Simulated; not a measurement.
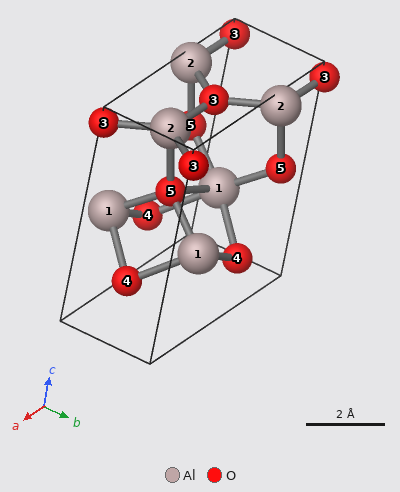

Fig. 1: The input geometry (ball-and-stick view of the cell 2 times as large as that of the calculation, set on its symmetry axes, seen at an oblique angle; atoms are numbered from 1 in the order of the input). An atom can appear more than once, as a periodic image.

Single-point calculation, with input and output: Al₂O₃

- system: Al₂O₃ (Cm, 5 atoms in the cell)
- method: DFT PBEsol, scalar-relativistic, plane waves, PAW, PAW set soft_1, no spin polarisation

The structure derives from a Materials Project entry. Figures and captions count atoms from 1; the log counts them from 0 in places.

**Input file**
```yaml
crystal:
  lattice:
    - [1.507852395, 0.8705589861, 5.7732355065]
    - [-1.507852395, 0.8705589861, 5.7732355065]
    - [0.0, -1.7411179723, 5.7732355065]
  atoms:
    - { symbol: Al, position: [0.8798107211, 0.7706854332, 0.7706854332] }
    - { symbol: Al, position: [0.3067075237, 0.3067075237, 0.3067075237] }
    - { symbol: O, position: [0.9717980845, 0.9717980845, 0.9717980845] }
    - { symbol: O, position: [0.4178903625, 0.4178903625, 0.4178903625] }
    - { symbol: O, position: [0.1935424801, 0.1935424801, 0.1935424801] }
basis:
  ecutwfc: 420
kpoints:
  mp_grid: { grid: [9, 9, 9] }
hamiltonian:
  xc: pbesol
  pseudopotentials: { kind: paw, paw: { folder: soft_1 } }
scf:
  occupations: { method: gaussian, width: 0.05 }
output:
  forces: true
  stress: true
  eigenvalues: true
  write_density: true
  write_potential: true
  elf: true
  volumetric_format: npy
```

Machine: 2 threads of Arm Neoverse N1, 98 GiB of memory available, shared host.

Command:
```bash
dft run input.yaml --threads 2 --pin off --max-ram 4096MiB --backend cpu --events-out ev --progress --plain --runs-dir out
```

**Log**
```
Warning: [file] the record states the generating functional pbe (its physics header spells it `PBE`), which answers neither for hamiltonian.xc's functional nor for the pbesol family's — results may be inconsistent (PPs are generated against a specific XC)
Warning: [file] the record states the generating functional pbe (its physics header spells it `PBE`), which answers neither for hamiltonian.xc's functional nor for the pbesol family's — results may be inconsistent (PPs are generated against a specific XC)
basis.fft_grid_basis auto: the FFT boxes are laid along the combinations [[1, -1, 0], [0, 1, 0], [0, -1, 1]] of the cell's own vectors, 3.016, 6.030 and 3.016 Å long. The dense box has 24×45×24 points. Along the cell's own vectors, as sized, it would have 45×45×45, 3.52 times as many. Of the 2 symmetry operations that the crystal satisfies within crystal.symmetry.tolerance (time reversal apart; of a slab, those that keep its plane) the dense box along the cell's own vectors carries 2, and the one as laid loses 1 of those. basis.fft_grid_basis: typed keeps the cell's own vectors: state it where this run's energies or levels are differenced outside the engine with another run's, or held beside a run that keeps those vectors. Those combinations have planes normal to reciprocal vector 3, as the cell's own vectors have. Each planar average written beside output.write_density, output.write_potential has a row for each plane of the box: 24. The volumetric files lie along those combinations, not along the cell's own vectors: a cube or XSF file states them, and fields.json those of NumPy files.
Engine: dft, aarch64-unknown-linux-gnu
Pseudopotentials: kind: paw
Pseudopotential: Al, paw, valence charge 3, recommended cutoff 420 eV (normal), [file]
Pseudopotential: O, paw, valence charge 6, recommended cutoff 420 eV (normal), [file]
Functional definition: PBEsol
  exchange = pbesol_x
  correlation = pbesol_c
Crystal: 5 atoms, lattice volume = 45.470 Å³
Basis set: ecut = 420 eV, 877 PW (Γ), FFT grids on a1−a2, a2, −a2+a3, exchange–correlation on 48×90×48 points (8 copies of the dense FFT grid, shifted against one another)
Bands: 17, of which v1, the nominal top of the filled ones, is band 12 counted from 1 (11 counted from 0)
Symmetry: 2 space group operations
Space group: Cm (ITA 8), of the structure as read, at distance tolerance 3.6e-5 Å
k-points: 205 of 729 (time reversal used)
Non-local potential: Al, projectors of the file, l = 0: 2, l = 1: 2, l = 2: 1
Non-local potential: O, projectors of the file, l = 0: 2, l = 1: 2, l = 2: 1
PAW form: soft (Blöchl's): semilocal exchange-correlation on the pseudo side does not see the compensation charge
PAW frozen core: Al, regenerated for the run's functional, and the local potential with it (the file was generated under x = pbe(κ = 0.804, μ = 0.2195149727645171), c = pbe(β = 0.06672455060314922))
PAW frozen core: O, regenerated for the run's functional, and the local potential with it (the file was generated under x = pbe(κ = 0.804, μ = 0.2195149727645171), c = pbe(β = 0.06672455060314922))
PAW one-centre angular grid: Al, 110 points (default); XC on 64 Gauss nodes
PAW one-centre angular grid: O, 110 points (default); XC on 64 Gauss nodes
Initial density: superposition of atomic densities (chi_scale 0.1, normalization cell, long waves kept (reshape's long-wave potential 0.01 eV rms))
Initial wavefunctions: pseudopotential atomic-orbital guess
Functional: x = pbesol(κ = 0.804, μ = 0.12345679012345678), c = pbesol(β = 0.046)
SCF iter   1: F=—  HF=-2740.800387 eV  |F-HF|=—  |Δ(HF+E_count)|=         —  Δρ=1.24e-1  dr2=6.93e0  ethr=3.10e-3  ⟨swp⟩=6.0  Hψ=19197  notcnv=0
preconditioner: auto → none  [insulator: Δε(μ)=5.544 eV  Ē_g=17.556 eV  σ=0.050 eV  W_gap=1.00  n_scr=10 (ndim 8)  ℏωp=27.0 eV  f_vac=0.000  D(μ)=0.00/eV (n_scr^D=0)  ε∞_Penn≈3.4]
SCF iter   2: F=—  HF=-2738.843711 eV  |F-HF|=—  |Δ(HF+E_count)|=    1.96e0  Δρ=3.39e-2  dr2=3.31e-1  ethr=3.10e-3  ⟨swp⟩=2.4  Hψ=8517  notcnv=0  defer=205
SCF iter   3: F=—  HF=-2738.776120 eV  |F-HF|=—  |Δ(HF+E_count)|=   6.76e-2  Δρ=1.27e-2  dr2=4.37e-2  ethr=1.38e-3  ⟨swp⟩=2.0  Hψ=3926  notcnv=0  defer=205
SCF iter   4: F=—  HF=-2738.771657 eV  |F-HF|=—  |Δ(HF+E_count)|=   4.46e-3  Δρ=9.43e-4  dr2=2.61e-4  ethr=1.82e-4  ⟨swp⟩=3.0  Hψ=6246  notcnv=0  defer=205
SCF iter   5: F=—  HF=-2738.771621 eV  |F-HF|=—  |Δ(HF+E_count)|=   3.67e-5  Δρ=2.67e-4  dr2=1.32e-5  ethr=1.09e-6  ⟨swp⟩=2.0  Hψ=5155  notcnv=0  defer=205
SCF iter   6: F=—  HF=-2738.771642 eV  |F-HF|=—  |Δ(HF+E_count)|=   2.07e-5  Δρ=4.94e-5  dr2=6.94e-7  ethr=5.48e-8  ⟨swp⟩=2.1  Hψ=5327  notcnv=0  defer=205
SCF iter   7: F=-2738.771641 eV  HF=-2738.771641 eV  |F-HF|=1.60e-8  |Δ(HF+E_count)|=   1.05e-7  Δρ=1.06e-5  dr2=2.87e-8  ethr=4.17e-10  ⟨swp⟩=13.1  Hψ=28025  notcnv=0
SCF 1 converged in 7 iterations: F = -2738.771641 eV  dr2 = 2.87e-8
  greatest PAW one-centre occupation: 0.861 electrons in one spin orbital (limit 2), on the O atom at site 2 (counted from 0), in its partial waves of l = 0
```

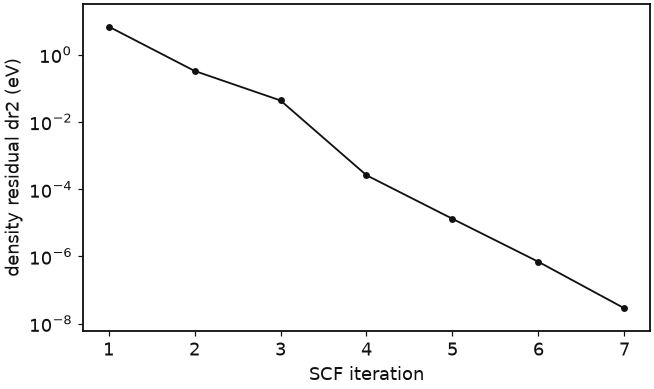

Fig. 2: Convergence of the self-consistent field: density residual dr2 against the SCF iteration. The residual falls at every step.

```
SCF converged after 7 iterations
Free energy (F): -2738.771641 eV
Harris-Foulkes:  -2738.771641 eV  (|F-HF|=1.60e-8)
Internal energy: -2738.771641 eV  (E = F + TS)
E sigma→0 (E₀):  -2738.771641 eV
Fermi energy:    9.582294 eV
--- Per-component energies (eV) ---
  E_band       = 13.740479
  E_kinetic    = 566.607732
  E_local      = -1029.542539  (includes V_loc(G=0)·N_el)
  E_nonlocal   = 177.377587
  E_hartree    = 387.904357
  E_xc         = -291.658999
  E_vxc        = -337.221032  (∫ρ·V_xc dr)
  E_paw        = -1386.363833  (= ΣΔE_a)
  E_vpaw       = -139.288171  (= ΣTr[D̂ρ^β])
  E_aug_tail   = 0.002384  (compensation charges beyond the density's cutoff)
  E_ewald      = -1163.242473
  E_core_change = 0.144142  (= ΣΔE_core)
  E_smearing   = -0.000000  (= −TS)
  E_closure    = -0.000000  (closes the sum)
  Σ components = -2738.771641   (vs F -2738.771641, Δ=0.00e0)
--- Forces (eV/Å), atoms counted from 1 ---
  atom   1  Al    -1.27395550    -0.73551855     0.11323298
  atom   2  Al     0.01792802     0.01035075     0.00546613
  atom   3  O      0.00246878     0.00142535    -0.00087244
  atom   4  O      0.84138506     0.48577389    -0.36122224
  atom   5  O      0.41219489     0.23798083     0.24339945
  max |Σ_I F_I| component: 2.13e-5 eV/Å
--- Stress (GPa, compression-positive) ---
        3.077212       0.762037      -1.107805
        0.762037       2.197287      -0.639592
       -1.107804      -0.639591       1.999967
  P = ⅓ Tr σ = 2.4248 GPa (24.248 kbar)
--- Band table (eV; the first three rows and the last of 205) ---
  k-point 0: bands = ["-12.1321", "-10.3907", "-9.2862", "2.5168", "3.0692", "3.7139", "3.7198", "5.5023", "5.6263", "6.5905", "6.6023", "7.5426", "11.6219", "15.0306", "15.1635", "19.8694", "19.9011"]
  k-point 1: bands = ["-12.0053", "-10.3236", "-9.2359", "2.1966", "2.9682", "3.6395", "3.7124", "5.2961", "5.5118", "6.0780", "6.6469", "7.3724", "12.3135", "15.2855", "15.5633", "19.4038", "20.0318"]
  k-point 2: bands = ["-11.6572", "-10.1410", "-9.1279", "1.4896", "2.5826", "3.4460", "3.5251", "4.7027", "5.2092", "5.6998", "6.6243", "6.9749", "13.5681", "15.4928", "16.4830", "18.6700", "19.5332"]
  k-point 204: bands = ["-10.8412", "-9.6826", "-9.1221", "0.2166", "1.9250", "2.5701", "3.1109", "4.1183", "4.6172", "5.4171", "6.4256", "6.8037", "14.2569", "15.4889", "16.9851", "18.8477", "19.6328"]
```

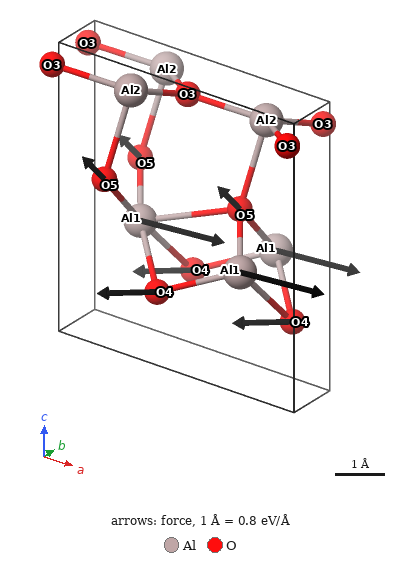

Fig. 3: Forces on the atoms as black arrows (ball-and-stick view of the cell 2 times as large as that of the calculation, set on its symmetry axes, seen slightly off an axis; atoms are numbered from 1 in the order of the input); the smallest are left out. The largest act on Al1 (1.48 eV/Å); O4 (1.04 eV/Å); O5 (0.53 eV/Å). The geometry is not a stationary point of this energy.

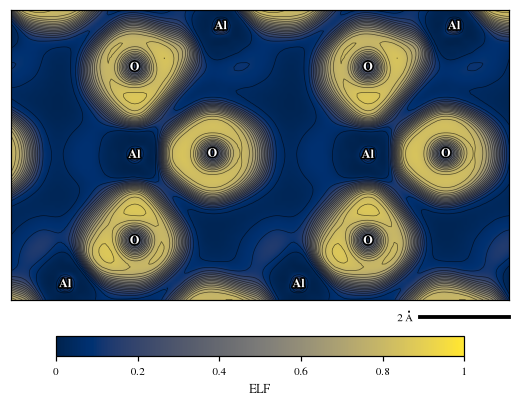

Fig. 4: ELF on the (010) plane of the conventional cell. Atoms in the plane: Al and O. Al–O (1.74 Å): the ELF is about 0.80 at the midpoint. Al–O (1.83 Å): the ELF is about 0.85 at the midpoint. Al–O (1.96 Å): the ELF is about 0.80 at the midpoint. Core electrons are frozen (PAW), so the fields are smoothed inside the atomic spheres.

**Key numbers**

- outcome: converged
- space group (tolerance 0.01 Å): Cm (8)
- electrons treated: 24
- free energy: −2738.7716 eV
- Fermi energy: 9.582 eV
- gap on the k-point mesh: 4.08 eV
- pressure: 2.42 GPa
- largest force (length of the vector): 1.475 eV/Å
- wall time: 21 s (CPU time 40 s)
- peak memory: 0.43 GiB

**Notes**

Warnings of the run: the PAW datasets were made with another functional.
